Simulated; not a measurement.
# Ta2H (C2/m): charge-density difference against the sublattices in Python

Aim: a charge-density difference against the sublattices, for Ta2H (C2/m), run from a script.

Program: the Python package of the program. Level of theory: DFT PBEsol, plane waves, PAW. These are calculated values, not measurements.

## Step 1: The system

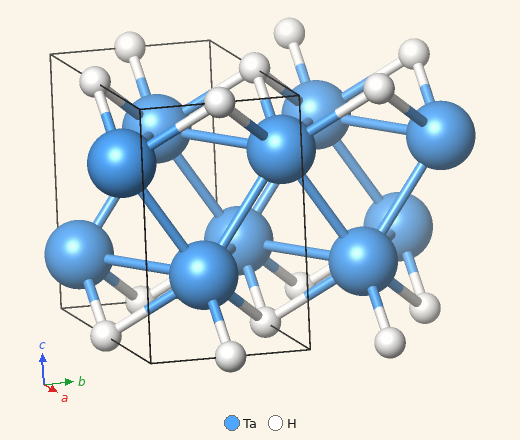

The starting structure, viewed slightly off an axis; tantalum blue, hydrogen white. 1×2×1 cells are drawn. The cell is the conventional one. Atoms on cell faces are repeated.

No structure file is read: the coordinates are typed or built in the script.

## Step 2: The script

Input file drho_ta2h.py:

```python
"""Density of Ta2H less that of its sublattices."""

import warnings

import dft as az
import numpy as np

VECTORS = np.array([
    [2.425501, -1.624155, 0.0],
    [2.425501, 1.624155, 0.0],
    [-0.593914, 0.0, 4.847638],
])
SITES = [
    ("Ta", [0.233644, 0.233644, 0.262563]),
    ("Ta", [0.766356, 0.766356, 0.737437]),
    ("H", [0.5, 0.5, 0.0]),
]


def on_lattice(cell):
    crystal = az.Crystal(lattice=az.Lattice.of(cell))
    for symbol, position in SITES:
        crystal = crystal.atom(symbol, position)
    return crystal


def main() -> None:
    warnings.simplefilter("ignore", az.DeckWarning)

    # same cell, cutoff and mesh for the crystal and its parts
    def solve(crystal):
        return (
            crystal.calculation()
            .functional(az.Functional.PBESOL)
            .occupations(az.OccupationsMethod.COLD, width=0.1)
            .basis(460, grid_basis="typed")
            .kpoints(11, 11, 6)
            .density()
            .run(threads=1)
        )


    whole = solve(on_lattice(VECTORS))
    difference = whole.density().channels[0].density_e_per_ang3.copy()
    binding = whole.report["free_energy_ev"]
    for element in ["Ta", "H"]:
        part = az.Crystal(lattice=az.Lattice.of(VECTORS))
        for symbol, position in SITES:
            if symbol == element:
                part = part.atom(symbol, position)
        alone = solve(part)
        difference -= alone.density().channels[0].density_e_per_ang3
        binding -= alone.report["free_energy_ev"]
        print(f"{element} sublattice: {alone.report['n_electrons']:g} electrons, {alone.report['n_iterations']} iterations")

    voxel = abs(np.linalg.det(VECTORS)) / difference.size
    print(f"energy of the crystal less its unpolarised sublattices: {binding / len(SITES):.4f} eV/atom")
    print(f"net charge of the difference {difference.sum() * voxel:.5f} e, charge rearranged {0.5 * np.abs(difference).sum() * voxel:.3f} e")
    print(f"extremes {difference.min():.4f} and {difference.max():.4f} e/A^3")
    for (symbol, position) in SITES:
        index = tuple(int(round(p * n)) % n for p, n in zip(position, difference.shape))
        print(f"  change of the pseudo-density at the grid point nearest {symbol}: {difference[index]:+.4f} e/A^3")


if __name__ == "__main__":
    main()
```

## Step 3: What the engine is handed

The engine receives this input (first run):

```yaml
crystal:
  lattice:
    - [2.425501, -1.624155, 0.0]
    - [2.425501, 1.624155, 0.0]
    - [-0.593914, 0.0, 4.847638]
  atoms:
    - { symbol: Ta, position: [0.233644, 0.233644, 0.262563] }
    - { symbol: Ta, position: [0.766356, 0.766356, 0.737437] }
    - { symbol: H, position: [0.5, 0.5, 0.0] }
basis:
  ecutwfc: 460.0
  fft_grid_basis: typed
kpoints:
  mp_grid:
    grid: [11, 11, 6]
hamiltonian:
  xc: pbesol
scf:
  occupations:
    method: cold
    width: 0.1
output:
  write_density: true
```

## Step 4: The run

On the command line:

```sh
> python drho_ta2h.py
```

Standard output:

```text
Ta sublattice: 26 electrons, 6 iterations
H sublattice: 1 electrons, 5 iterations
energy of the crystal less its unpolarised sublattices: -1.1544 eV/atom
net charge of the difference 0.00000 e, charge rearranged 0.193 e
extremes -0.0402 and 0.4880 e/A^3
  change of the pseudo-density at the grid point nearest Ta: -0.0126 e/A^3
  change of the pseudo-density at the grid point nearest Ta: -0.0126 e/A^3
  change of the pseudo-density at the grid point nearest H: +0.4880 e/A^3
```

Wall time 14 s (1 thread of Arm Neoverse V1, shared host); peak memory 0.46 GiB.

## Step 5: What changed from run to run

The engine's inputs for the other runs:

Run 2, against run 1:

```diff
@@ -9 +8,0 @@
-    - { symbol: H, position: [0.5, 0.5, 0.0] }
```

Run 3, against run 1:

```diff
@@ -7,2 +6,0 @@
-    - { symbol: Ta, position: [0.233644, 0.233644, 0.262563] }
-    - { symbol: Ta, position: [0.766356, 0.766356, 0.737437] }
```

## Step 6: The engine's runs

From the records of these 3 runs:

| run | system | energy (eV/atom) | volume (Å³/atom) | SCF cycles | CPU time (s) |
| --- | --- | --- | --- | --- | --- |
| 1 | Ta2H (3 atoms) | -6543.0149 | 12.73 | 7 | 6 |
| 2 | Ta (2 atoms) | -9806.3631 | 19.10 | 6 | 5.2 |
| 3 | H (1 atom) | -12.8552 | 38.19 | 5 | 1.8 |

Energies are free energies F = E - TS of the smeared occupations. Totals carry meaning only in balanced differences at one level of theory.

## Step 7: What came out

| quantity | value |
| --- | --- |
| crystal less its sublattices | -1.1544 eV/atom |
| runs compared | 3 |

In words: All 3 runs converged, in 5 to 7 cycles. No spin polarisation was allowed. The mesh is modest for a metal, so energies can be off by several to tens of meV an atom and pressures by half a GPa or more; differences at equal mesh fare better. Spin-orbit coupling, which matters for elements this heavy, is left out. The fields are valence quantities on the plane-wave grid; their values near the nuclei depend on the potentials. The structure comes from a database of computed cells and needn't be a stable or known phase. Charge moved counts every rearrangement, bonding and polarisation too, and is no transfer between atoms; the bare sublattices are artificial references.
